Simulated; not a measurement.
# AlN (F-43m): F_i (void), q = −1, part 2 of 2

Aim: the structure, spin and electronic states of F_i (void) in AlN (F-43m) with charge −1. The model is a cell of 54 host atoms with 1 F put in.

Plane-wave PAW DFT, r2SCAN; relaxation and single points of a defect supercell at fixed charge in a uniform background.

So far: The structure; Relaxing the atoms, r2SCAN.

## (3) Single point on the relaxed structure

Level of this step: plane-wave PAW DFT, r2SCAN; single point of a charged defect supercell on the structure relaxed with r2SCAN; PAW set soft_1.

Defect states can disperse in a cell of this size, so the energy is taken again at a 2×2×2 shifted mesh, on the relaxed structure. This run also reports how far each state near the gap is spread.

The sampling is now a 2×2×2 shifted mesh.

Contents of qm1.point/input.yaml:

```yaml
crystal:
  checkpoint: "../qm1.relax.run"
  host: checkpoint
total_charge: -1
basis:
  ecutwfc: 500
  xc_grid: 2
hamiltonian:
  xc: r2scan
  pseudopotentials: { kind: paw, paw: { folder: soft_1 } }
kpoints:
  mp_grid: { grid: [2, 2, 2], shift: [0.5, 0.5, 0.5] }
scf:
  occupations: { method: fermi_dirac, width: 0.01 }
  max_iter: 80
output:
  forces: true
  eigenvalues: true
  charged_corrections:
    epsilon: 4.64
    static_epsilon: 8.51
    defect_position: [0.166667, 0.833333, 0.833333]
  eigenstates: { localisation: true }
  populations: true
  band_densities: [{ bands: [v1, v1] }, { bands: [c1, c1] }]
  write_density: true
  write_potential: true
  volumetric_format: npy
checkpoint:
  read: "../qm1.relax.run"
  write: "../qm1.point.run"
  compress: false
  write_wavefunctions: false
  write_every: 100000
```

Launch:

```bash
$ dft run input.yaml --threads 4 --pin off --max-ram 7536MiB --backend cpu --events-out ev --progress --plain --runs-dir out
```

Numbers of over 12 decimals in the logs are rounded to 6 here.

The program printed:

```text
[...]
crystal.checkpoint: the structure is that of <dir>, a `relax` run, at its step 16: its result, under r2scan at a charge of -1 e; 55 atoms read, 0 with a starting moment; crystal.structure_sha256 for this input is
[...]
Crystal: 55 atoms, lattice volume = 563.102 Å³
Basis set: ecut = 500 eV, 14331 PW (Γ), exchange–correlation on 144×144×144 points (8 copies of the dense FFT grid, shifted against one another)
Bands: 167, of which v1, the nominal top of the filled ones, is band 112 counted from 1 (111 counted from 0)
Symmetry: 1 space group operations
[...]
k-points: 4 of 8 (time reversal used)
[...]
SCF iter   7: F=-25866.539336 eV  HF=-25866.539336 eV  |F-HF|=1.31e-9  |Δ(HF+E_count)|=   4.83e-8  Δρ=9.57e-7  dr2=3.68e-9  dr2_τ=2.77e-10  ethr=4.46e-11  ⟨swp⟩=17.2  Hψ=4352  notcnv=0
SCF 1 converged in 7 iterations: F = -25866.539336 eV  dr2 = 3.68e-9
[...]
SCF converged after 7 iterations
Free energy (F): -25866.539336 eV
[...]
Internal energy: -25866.539336 eV  (E = F + TS)
E sigma→0 (E₀):  -25866.539336 eV
Fermi energy:    9.124903 eV
[...]
--- Forces (eV/Å), atoms counted from 1 ---
  atom   1  Al     0.03918816     0.03018322     0.05770649
  atom   2  N     -0.03349852    -0.03820883    -0.04609435
  [... 3 atoms left out ...]
  atom   6  N     -0.03644802    -0.04129460    -0.03769779
  [... 6 atoms left out ...]
  atom  13  Al     0.00867670     0.04574382     0.03782222
  atom  14  N     -0.03834688    -0.02580521    -0.02188262
  [... 3 atoms left out ...]
  atom  18  N     -0.04242615    -0.04663539    -0.04395395
  [... 4 atoms left out ...]
  atom  23  Al     0.05836179     0.03034193     0.03704792
  [... 7 atoms left out ...]
  atom  31  Al     0.01583380     0.02358780     0.01587522
  [... 3 atoms left out ...]
  atom  35  Al     0.03884913     0.04639452     0.00782144
  atom  36  N     -0.02100122    -0.02499732    -0.04063024
  [... 18 atoms left out ...]
  atom  55  F      0.00745955     0.00470457     0.00756059
  max |Σ_I F_I| component: 4.85e-2 eV/Å
--- Charged-cell corrections in eV (Makov–Payne, q = -1.000 e, ε = 4.640 of the electrons, 8.510 with the ions) ---
[...]
E_corr1          = +0.542727  (monopole, q²α_M/2εL)
  F Makov-Payne    = n/a  (the rows are of the electrons' constant alone; dft place-levels tells what screens the charge)
[...]
--- Band table (eV) ---
[...]
[... further k-points left out ...]
--- Löwdin populations: 55 sites ---
  site symbol       q [e]
     0     Al      1.9013
     1      N      6.0605
  [... 3 atoms left out ...]
     5      N      6.0527
  [... 6 atoms left out ...]
    12     Al      1.8653
    13      N      6.0698
  [... 3 atoms left out ...]
    17      N      6.0696
  [... 4 atoms left out ...]
    22     Al      1.9013
  [... 7 atoms left out ...]
    30     Al      1.8649
  [... 3 atoms left out ...]
    34     Al      1.8653
    35      N      6.0698
  [... 18 atoms left out ...]
    54      F      7.4431
  spilling = 0.008078 (of n_electrons = 224.000000)
--- Band densities, each state counted as filled ---
  window                                       electrons  max residual (eV)  cut levels
  bands: [v1, v1]                               2.000000             2.0e-9           1
  bands: [c1, c1]                               2.000000             1.5e-4           1
```

Run time: 58 s. Hardware: 4 threads of Arm Neoverse V1, shared host; peak memory 2.5 GiB; 3.7 min of CPU time.

In the SCF lines HF is the Harris–Foulkes energy and dr2 the Hartree energy of the density residual, in eV; the loop may stop once dr2 is under the threshold and the program's other checks hold. Hψ counts applications of the Hamiltonian.

Under r2SCAN at a 2×2×2 shifted mesh the largest force component on this structure is 0.06 eV/Å.

From eigenstates.tsv, first k-point; energies on the run's zero. The participation number counts the atoms that a state is spread over, of 55; bands count from 0.

```tsv
spin	band	energy (eV)	occupation	participation	largest share on	share
both	106	6.551	2.00	25.9	N20	0.09
both	107	6.587	2.00	16.4	N26	0.10
both	108	6.637	2.00	29.7	N14	0.06
both	109	6.637	2.00	29.6	N26	0.07
both	110	6.963	2.00	19.3	N14	0.11
both	111	6.964	2.00	19.3	N26	0.11
both	112	11.994	0.00	49.9	Al51	0.03
both	113	11.994	0.00	49.1	Al37	0.03
both	114	11.994	0.00	47.7	Al21	0.03
both	115	12.258	0.00	52.4	N40	0.03
both	116	12.768	0.00	50.8	Al19	0.03
```

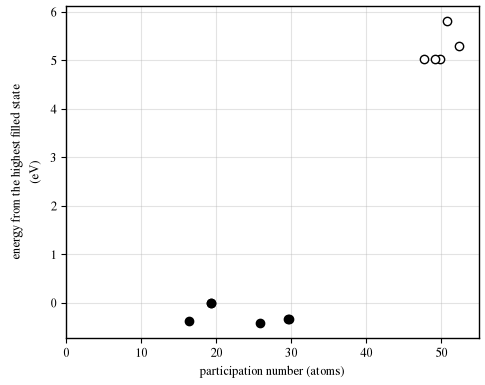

States next to the filling edge at the first k-point: energy against spread. Filled marks are occupied, open marks empty.

Under r2SCAN at the first k-point of a 2×2×2 shifted mesh, the highest filled state is spread over 19 of 55 atoms, and the lowest empty one, 5.03 eV above it, is spread over 50 of 55 atoms.

Löwdin populations of the atoms near the centre, and their excess over far atoms of the same element, which can also hold differences between inequivalent host sites (the log counts sites from 0):

```tsv
atom	distance from the centre (Å)	electrons	excess
F55	1.86	7.443	-
N6	1.93	6.053	-0.004
N14	1.94	6.070	0.013
N18	1.95	6.070	0.013
N36	1.96	6.070	0.013
Al31	2.14	1.865	-0.033
Al13	2.15	1.865	-0.033
Al35	2.16	1.865	-0.033
```

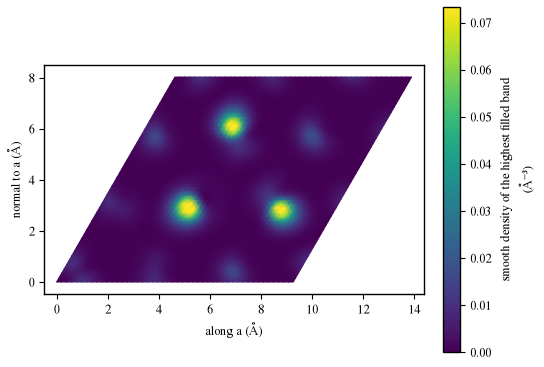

Smooth density of the highest filled band in the ac plane at fractional y = 0.833, through the centre.

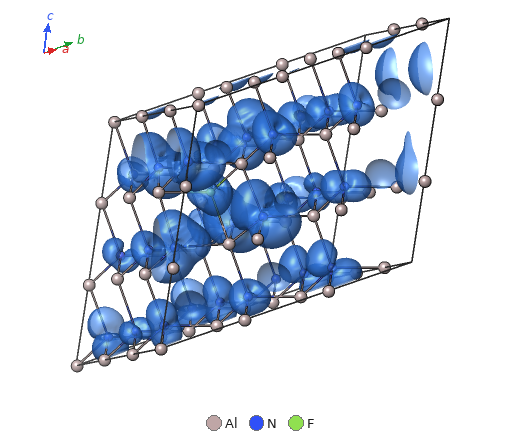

Surface of smooth density of the highest filled band = 0.008 Å⁻³, which holds about 70 % of the integral of its size. Bonds to atoms that aren't drawn are left out.

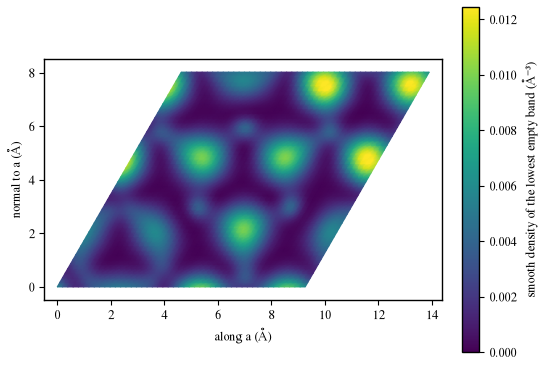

Smooth density of the lowest empty band in the ac plane at fractional y = 0.833, through the centre.

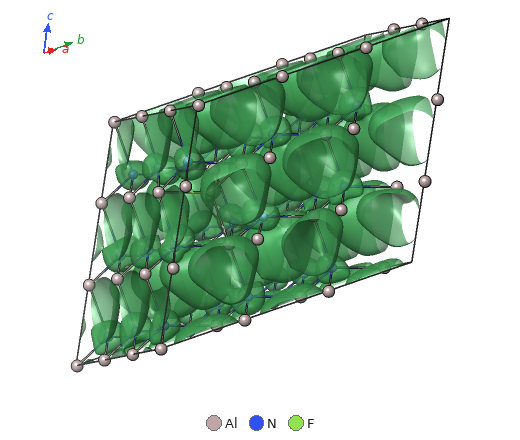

Surface of smooth density of the lowest empty band = 0.0037 Å⁻³, which holds about 70 % of the integral of its size. Bonds to atoms that aren't drawn are left out.

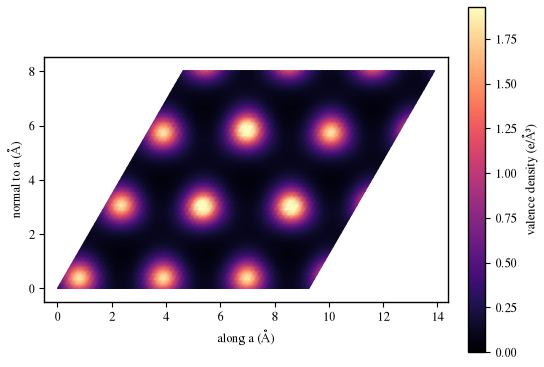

Valence density in the ac plane at fractional y = 0.833, through the centre. It is the smooth field of the valence electrons, not physical close to the nuclei.

From the caveats of place-levels on the r2SCAN run of this state at a 2×2×2 shifted mesh, each cut to its opening words:

- charge −1: it parts from the run at its places by a charge that spreads by about 2.2 Å along one vector (1.3 Å or more is wide), by its potential at epsilon 4.64, taken [...]

## (4) Outcome

- charge: −1
- total moment: none, the run has no spin polarisation
- energy gained in the first finished relaxation of this state as set up: 9.15 eV, from the start as set up
- largest displacement from the places given at the start: 1.86 Å
- neighbours of F55: Al 1.86, Al 1.87, Al 1.87, Al 1.87, N 2.30, N 2.30, N 2.30, N 2.30, N 2.30, N 2.30 Å
- highest filled state at the first k-point: spread over 19 of 55 atoms
- lowest empty state at the first k-point: 5.03 eV above it, spread over 50 of 55 atoms

In words: At charge −1 the cell relaxes by 9.15 eV from its start (a figure that depends in part on that start) in its first finished relaxation; after the last one (r2SCAN) atoms stand up to 1.86 Å from the places given at the start; at the first k-point the highest filled state is spread over 19 of 55 atoms and the lowest empty one lies 5.03 eV above it. place-levels (r2SCAN) holds charge −1 at 0 μB, and puts (0/−1) at 0.33 eV above the valence top, with a gap of 3.92 eV. The energy fell by 9.148 eV from the randomly displaced start; against the sites as typed, F55 ends farthest off, by 1.86 Å, once the mean shift is taken out. F55 ends 1.86 Å from where it was put, so the defect's name tells the start alone. Against a neutral run at the same places, place-levels reads the difference in charge as wide (2.21 Å where it is widest against the cell, wide from 1.31 Å); the carrier so read can be that of either run. Limits: r2SCAN makes the gap too small and tends to spread out bound carriers.

[Logs are printed without paths, hosts, clocks, repeated set-up lines and the standing remarks that a program may print on its own settings, such as how far it seeks lower states.]

[Hosts, paths, dates, database ids (printed as entryN), source tags and the programs' standing remarks are cut or masked in the printed files.]

[A defect's name tells the site on which it was built; relaxed atoms can leave that site.]

[For some hosts the program warned that the k-mesh of the response run may be too coarse for force constants and the static dielectric constant; such warnings are not shown here.]
